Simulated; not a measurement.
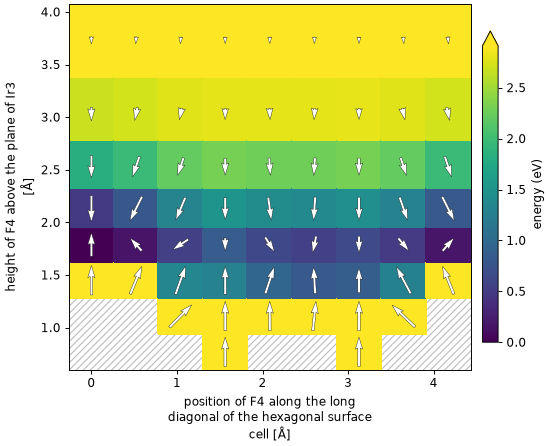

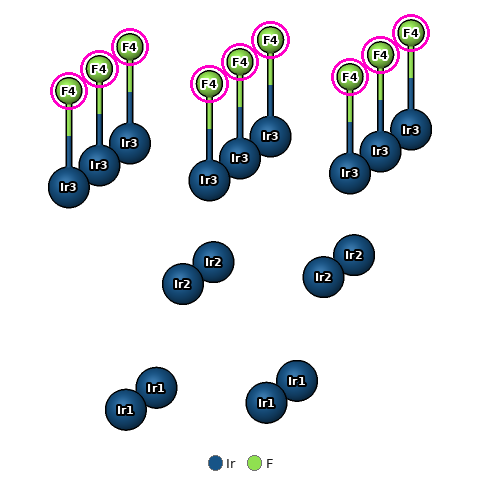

Energy landscape of F on an Ir(111) slab cut from the Fm-3m phase, its upper half relaxed before the scan (3 atoms of substrate and one adsorbate in a 1 × 1 cell). 
- F is moved along a line over the surface and along the normal, above a rigid substrate.
- Coordinates scanned: (1) position of F4 along the long diagonal of the hexagonal surface cell, from above Ir3; (2) height of F4 above the plane of Ir3.
- The scan uses a 9 × 8 grid. At 10 points there is no value (left out of the scan, as a rule where atoms come close).
- Points are written as (first, second).
- All energies are given in eV relative to the lowest grid point.
- Level of theory: DFT PBEsol, scalar-relativistic, plane waves, PAW. Settings: cutoff 420 eV, k-mesh 12×12×1, gaussian smearing 0.1 eV, spin-polarised.

In the figure: one coloured cell a grid point, arrows along the force (downhill), their lengths compressed, one colour for all values above the top of the scale, hatched blanks where no value was computed. The second picture is the structure at the lowest point; rings mark the moved atoms.

What does the map say about the system?

Answer. The lowest grid point is at (0.00 Å, 1.79 Å) [nearest 1 Ir at 1.79 Å]. Other grid points that lie below all their neighbours: (2.61 Å, 1.79 Å) [nearest 2 Ir at 2.26 Å] (0.55 eV higher). The highest grid point, (1.56 Å, 0.77 Å) [nearest 3 Ir at 1.74 Å], lies 8.07 eV above the lowest.

Each point was launched as `dft run input.yaml --threads 1 --pin off --max-ram 3072MiB --backend cpu --events-out ev --progress --plain --runs-dir out`. Time for the 62 points that were run: 54 min on 1 thread of Arm Neoverse V1, on a shared host.

PAW datasets: the set soft_1.
